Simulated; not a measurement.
**Nudged elastic band of SnH6Se**

SnH6Se, computed with RKS PBE0-D4/def2-SVP.

Figures and captions count atoms from 1; the log counts them from 0 in places.

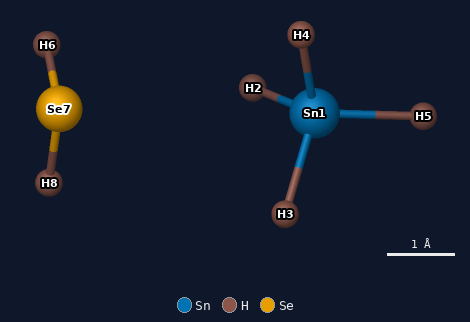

The starting structure (ball-and-stick view, seen on its broad side; atoms are numbered from 1 in the order of the input). Sticks mark near contacts. Bond lengths as drawn: H–Se 1.47 Å and H–Sn 1.70 to 1.71 Å.

**Input file**
```yaml
crystal:
  periodic: [false, false, false]
  atoms:
    - {symbol: Sn, position_ang: [-1.369730, -0.143743, -0.567398]}
    - {symbol: H, position_ang: [-0.279123, -1.448929, -0.671701]}
    - {symbol: H, position_ang: [-0.691083, 1.241617, -1.288502]}
    - {symbol: H, position_ang: [-1.756500, 0.167550, 1.060656]}
    - {symbol: H, position_ang: [-2.798743, -0.559554, -1.408717]}
    - {symbol: H, position_ang: [2.197448, -0.670134, 1.560694]}
    - {symbol: Se, position_ang: [2.025141, 0.765478, 1.313067]}
    - {symbol: H, position_ang: [2.672489, 0.647615, 0.001802]}
basis:
  gaussian: {orbitals: def2-SVP}
hamiltonian: {xc: pbe0, dispersion: d4}
neb:
  images: 5
  climbing: true
  max_iterations: 40
  initial_path: idpp
  final_atoms:
    - {symbol: Sn, position_ang: [-0.899833, 0.900913, -0.168460]}
    - {symbol: H, position_ang: [0.680059, -3.000747, 0.238938]}
    - {symbol: H, position_ang: [-1.032830, 2.297373, -1.137454]}
    - {symbol: H, position_ang: [-2.016390, 0.934981, 1.115329]}
    - {symbol: H, position_ang: [-1.095798, -0.499342, -1.120393]}
    - {symbol: H, position_ang: [0.917314, -2.327674, 0.462463]}
    - {symbol: Se, position_ang: [1.373912, 0.859115, 0.950471]}
    - {symbol: H, position_ang: [2.073467, 0.835281, -0.340995]}
```

Hardware: 4 threads of AMD EPYC, 31 GiB of memory available, shared host.

Command:
```bash
dft run in.yaml --threads 4 --pin off --events-out ev --progress --plain --max-ram 9574MiB
```

**The program's output**
```
Functional definition: PBE0
  name "PBE0"
  cite "Adamo & Barone, J. Chem. Phys. 110, 6158 (1999) doi:10.1063/1.478522"
  cite "Perdew, Burke & Ernzerhof, Phys. Rev. Lett. 77, 3865 (1996) doi:10.1103/PhysRevLett.77.3865"
  parent pbe
  parameter a = 0.25
  parameter kappa = 0.804
  parameter beta = 0.06672455060314922
  exchange = (1 - a)*pbe_x(kappa = kappa, mu = beta*pi^2/3) + a*exact_x
  correlation = pbe_c(beta = beta)
1028 factors; integrals over basis functions are off by at most 3.6e-4 eV
mean field evaluation 1: about -71261.5073 eV, gradient 9.7e0 eV
mean field evaluation 2: about -71261.7290 eV, gradient 4.0e0 eV
mean field evaluation 4: about -71261.7725 eV, gradient 2.3e-1 eV
mean field evaluation 8: about -71261.7806 eV, gradient 5.9e-4 eV
mean field -71261.78055839 eV, -2618.8221325512 hartree, gradient 2.8e-5 eV, S^2 0.000000; 0 other end points of the search recorded, 0 dependent functions left out
the calculation of the forces begins
reference -71261.78058988 eV, -2618.8221337085 hartree; 31, 31 occupied and 57, 57 virtual orbitals, 1028 factors
1028 factors; integrals over basis functions are off by at most 3.9e-4 eV
mean field evaluation 16: about -71262.1900 eV, gradient 3.3e-1 eV
mean field -71262.21426915 eV, -2618.8380711277 hartree, gradient 2.1e-5 eV, S^2 0.000000; 0 other end points of the search recorded, 0 dependent functions left out
[... from here on the field's lines of each further geometry are left out, up to the last ...]
WARN: NEB end point (image 0): max|allowed force component| = 9.338e-2 eV/Å (the criterion of neb.relax_end_points is 1.000e-2). That is over neb.f_tol: it is no minimum, so the barrier can be far off. Relax it first
WARN: NEB end point (image 6): max|allowed force component| = 3.997e-1 eV/Å (the criterion of neb.relax_end_points is 1.000e-2). That is over neb.f_tol: it is no minimum, so the barrier can be far off. Relax it first
NEB iter   1: max|band force component| = 3.588e0 eV/Å  barrier→ = 5.2361 eV  barrier← = 5.6829 eV  Δτ_max = 0.2000 Å  (172 SCF iters)
NEB iter   2: max|band force component| = 2.970e0 eV/Å  barrier→ = 4.1458 eV  barrier← = 4.5926 eV  Δτ_max = 0.2000 Å  (141 SCF iters)
NEB iter   3: max|band force component| = 2.573e0 eV/Å  barrier→ = 3.2157 eV  barrier← = 3.6625 eV  Δτ_max = 0.2000 Å  (139 SCF iters)
NEB iter   4: max|band force component| = 2.792e0 eV/Å  barrier→ = 2.5367 eV  barrier← = 2.9835 eV  Δτ_max = 0.2000 Å  (133 SCF iters)
NEB iter   5: max|band force component| = 1.132e0 eV/Å  barrier→ = 2.0806 eV  barrier← = 2.5274 eV  Δτ_max = 0.2000 Å  (133 SCF iters)
NEB iter   6: max|band force component| = 9.605e-1 eV/Å  barrier→ = 1.7301 eV  barrier← = 2.1769 eV  Δτ_max = 0.2000 Å  (127 SCF iters)
NEB iter   7: max|band force component| = 2.925e-1 eV/Å  barrier→ = 1.6261 eV  barrier← = 2.0729 eV  CI = image 3  Δτ_max = 0.1380 Å  (131 SCF iters)
NEB iter   8: max|band force component| = 1.789e-1 eV/Å  barrier→ = 1.6123 eV  barrier← = 2.0591 eV  CI = image 3  Δτ_max = 0.1215 Å  (130 SCF iters)
NEB iter   9: max|band force component| = 1.031e-1 eV/Å  barrier→ = 1.6107 eV  barrier← = 2.0575 eV  CI = image 3  Δτ_max = 0.0392 Å  (125 SCF iters)
NEB iter  10: max|band force component| = 1.055e-1 eV/Å  barrier→ = 1.6067 eV  barrier← = 2.0535 eV  CI = image 3  Δτ_max = 0.0196 Å  (122 SCF iters)
NEB iter  11: max|band force component| = 4.511e-2 eV/Å  barrier→ = 1.6057 eV  barrier← = 2.0525 eV  CI = image 3  Δτ_max = 0.0392 Å  (118 SCF iters)
the calculation of the forces begins
reference -71260.31519851 eV, -2618.7682815689 hartree; 31, 31 occupied and 57, 57 virtual orbitals, 1030 factors
these checks for a lower state are left out or cut short: stability, starts, cluster_reference, orbital_swaps, neighbouring_geometries, increment
1030 factors; integrals over basis functions are off by at most 3.7e-4 eV
mean field evaluation 768: about -71259.0601 eV, gradient 2.8e1 eV
mean field -71261.24730951 eV, -2618.8025360161 hartree, gradient 1.2e-6 eV, S^2 0.000000; 0 other end points of the search recorded, 0 dependent functions left out
the calculation of the forces begins
reference -71261.24733801 eV, -2618.8025370636 hartree; 31, 31 occupied and 57, 57 virtual orbitals, 1030 factors
NEB iter  12: max|band force component| = 4.963e-2 eV/Å  barrier→ = 1.6040 eV  barrier← = 2.0508 eV  CI = image 3  CI's point: of a kind that is not told: the force calls were inconclusive, a negative curvature could not be distinguished from the path's own, the only one lies far off the path, or fixed occupations may fill a level only in part  Δτ_max = 0.0000 Å  (904 SCF iters)
```

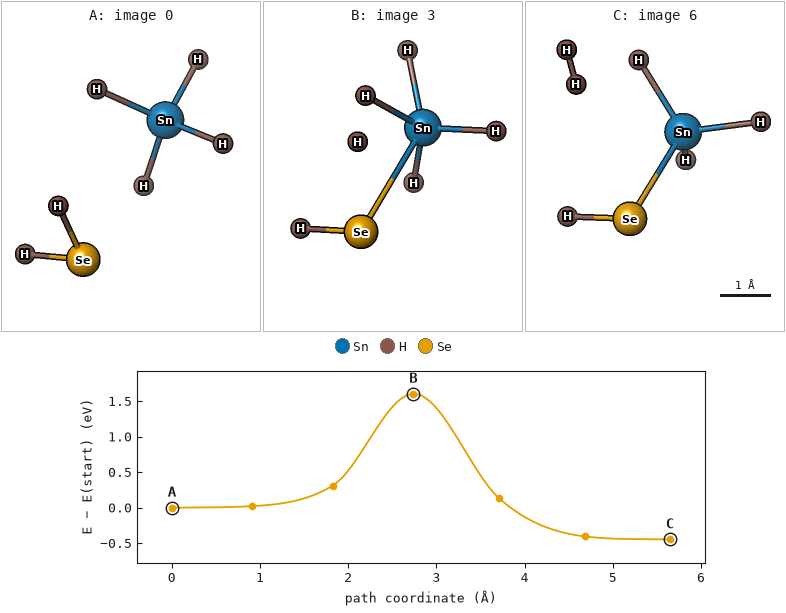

Images of the last band (counted from 0; ball-and-stick, seen at a tilt) above the energy along the path; the line is a cubic interpolation that uses the forces. The highest image is number 3, 1.604 eV above the start and 2.051 eV above the end (the climbing image); the end lies 0.447 eV below the start. The path is 5.65 Å long. The band converged in 12 iterations. The end points carry forces over 0.1 eV/Å, so they aren't fully relaxed minima and the barriers are approximate.

```
Total energy: -71260.28182959 eV, -2618.7670552837 hartree
Atom 0 at    -0.927580     0.274175    -0.156413 Å, force    -0.003560    -0.034155     0.006183 eV/Å
Atom 1 at    -0.005143    -1.484761     0.076664 Å, force    -0.021453    -0.007673    -0.026649 eV/Å
Atom 2 at    -0.554605     1.749371    -0.943932 Å, force     0.011239     0.023385    -0.021649 eV/Å
Atom 3 at    -1.616509     0.403594     1.394471 Å, force    -0.004126     0.005138     0.009547 eV/Å
Atom 4 at    -1.931655    -0.594396    -1.266737 Å, force    -0.011951    -0.000022     0.006805 eV/Å
Atom 5 at     0.796309    -1.037767     0.453417 Å, force     0.037883     0.022503     0.019373 eV/Å
Atom 6 at     1.861905     0.363632     0.911222 Å, force    -0.002382    -0.014277    -0.013389 eV/Å
Atom 7 at     2.377177     0.326053    -0.468792 Å, force    -0.005650     0.005102     0.019778 eV/Å
Dipole moment:    -0.357438    -0.014729    -0.235082 e Å
```

**The last band as extended XYZ (Å, eV, eV/Å)**
```
8
Properties=species:S:1:pos:R:3:forces:R:3 image=0 energy=-71261.88584
Sn   -1.3697   -0.1437   -0.5674    0.0123   0.0179   0.0180
H    -0.2791   -1.4489   -0.6717    0.0673  -0.0814  -0.0088
H    -0.6911    1.2416   -1.2885    0.0391   0.0788  -0.0482
H    -1.7565    0.1676    1.0607   -0.0264   0.0132   0.0934
H    -2.7987   -0.5596   -1.4087   -0.0860  -0.0267  -0.0514
H     2.1974   -0.6701    1.5607    0.0021  -0.0586   0.0158
Se    2.0251    0.7655    1.3131   -0.0311   0.0554   0.0342
H     2.6725    0.6476    0.0018    0.0227   0.0014  -0.0530
8
Properties=species:S:1:pos:R:3:forces:R:3 image=1 energy=-71261.86416
Sn   -1.2951   -0.0778   -0.4189   -0.0041  -0.0182  -0.0117
H    -0.1832   -1.3791   -0.3200   -0.0254   0.0100  -0.0250
H    -0.5351    1.2932   -1.1006   -0.0037  -0.0153  -0.0123
H    -1.8868    0.2865    1.1422    0.0008  -0.0002  -0.0057
H    -2.5878   -0.5669   -1.4323   -0.0330   0.0113   0.0058
H     1.7806   -0.8051    1.1127    0.0502   0.0239   0.0258
Se    2.2665    0.5774    1.2367    0.0059  -0.0174   0.0088
H     2.4408    0.6716   -0.2199    0.0092   0.0060   0.0144
8
Properties=species:S:1:pos:R:3:forces:R:3 image=2 energy=-71261.57452
Sn   -1.1427    0.0382   -0.2722   -0.1794  -0.1940  -0.0841
H    -0.0964   -1.3289   -0.0733   -0.1590   0.1570  -0.1924
H    -0.4846    1.4792   -0.9287    0.0871  -0.2195   0.0281
H    -1.8036    0.3558    1.2716   -0.0791   0.0052  -0.0567
H    -2.2482   -0.6022   -1.3993   -0.3700   0.0789  -0.0651
H     1.2520   -0.7947    0.7565    0.3707   0.1695   0.2241
Se    2.1346    0.3613    1.0441    0.2808  -0.0528   0.1124
H     2.3888    0.4911   -0.3988    0.0490   0.0557   0.0338
8
Properties=species:S:1:pos:R:3:forces:R:3 image=3 energy=-71260.28180
Sn   -0.9276    0.2742   -0.1564   -0.0036  -0.0342   0.0062
H    -0.0051   -1.4848    0.0767   -0.0215  -0.0077  -0.0266
H    -0.5546    1.7494   -0.9439    0.0112   0.0234  -0.0216
H    -1.6165    0.4036    1.3945   -0.0041   0.0051   0.0095
H    -1.9317   -0.5944   -1.2667   -0.0120   0.0000   0.0068
H     0.7963   -1.0378    0.4534    0.0379   0.0225   0.0194
Se    1.8619    0.3636    0.9112   -0.0024  -0.0143  -0.0134
H     2.3772    0.3261   -0.4688   -0.0056   0.0051   0.0198
8
Properties=species:S:1:pos:R:3:forces:R:3 image=4 energy=-71261.75479
Sn   -0.7566    0.5864   -0.0805    0.2115   0.3143   0.0634
H    -0.0300   -1.9100    0.1336    0.0054  -0.5229   0.0459
H    -0.6942    2.0671   -0.9050   -0.2326   0.3498  -0.0317
H    -1.5844    0.5370    1.4160    0.0155   0.1286  -0.0215
H    -1.5714   -0.5191   -1.1369    0.4583  -0.0159   0.1302
H     0.5956   -1.5503    0.4039   -0.1869  -0.5524  -0.0109
Se    1.7341    0.5018    0.7540   -0.2261   0.2607  -0.1474
H     2.3067    0.2871   -0.5850   -0.0449   0.0379  -0.0280
8
Properties=species:S:1:pos:R:3:forces:R:3 image=5 energy=-71262.29021
Sn   -0.6767    0.8737   -0.0282   -0.0114   0.0423   0.0083
H    -0.1643   -2.4504    0.0776    0.0072  -0.1072   0.0137
H    -0.7543    2.3876   -0.8195   -0.0317   0.0477   0.0095
H    -1.5466    0.8650    1.4433   -0.0084   0.0406  -0.0116
H    -1.2584   -0.3530   -1.0716    0.0732   0.0191   0.0038
H     0.4482   -2.0799    0.3428   -0.0186  -0.0752   0.0076
Se    1.7327    0.4740    0.7158    0.0056   0.0097  -0.0257
H     2.2192    0.2828   -0.6603   -0.0159   0.0231  -0.0057
8
Properties=species:S:1:pos:R:3:forces:R:3 image=6 energy=-71262.33265
Sn   -0.6099    1.1294    0.0471   -0.0610   0.0174  -0.0222
H    -0.2042   -3.0785   -0.0705   -0.3290  -0.3969  -0.1603
H    -0.4691    2.6051   -0.7950    0.0078   0.0943  -0.0486
H    -1.4636    1.3328    1.5052   -0.0457   0.0124   0.0852
H    -1.3478   -0.0467   -0.9416   -0.0465  -0.0707  -0.0584
H     0.2509   -2.5275    0.1498    0.3340   0.3997   0.1624
Se    1.6909    0.3308    0.7486    0.1144  -0.0498   0.1002
H     2.1527    0.2546   -0.6438    0.0261  -0.0064  -0.0582
```

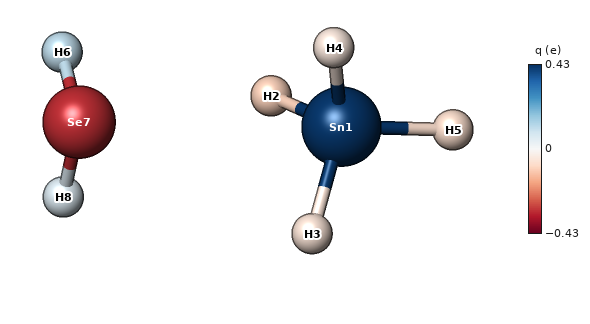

Mulliken charges, as the colour of each atom (ball-and-stick view, seen at a tilt; atoms are numbered from 1 in the order of the input). By element: Sn +0.41, H −0.10 to +0.11 and Se −0.31 e.

**Summary**

| quantity | value |
| --- | --- |
| outcome | converged |
| barrier, forward | 1.604 eV |
| barrier, backward | 2.051 eV |
| dipole moment (one image of the band) | 2.06 D |
| wall time | 1.7 min (CPU time 5.8 min) |
| peak memory | 0.43 GiB |
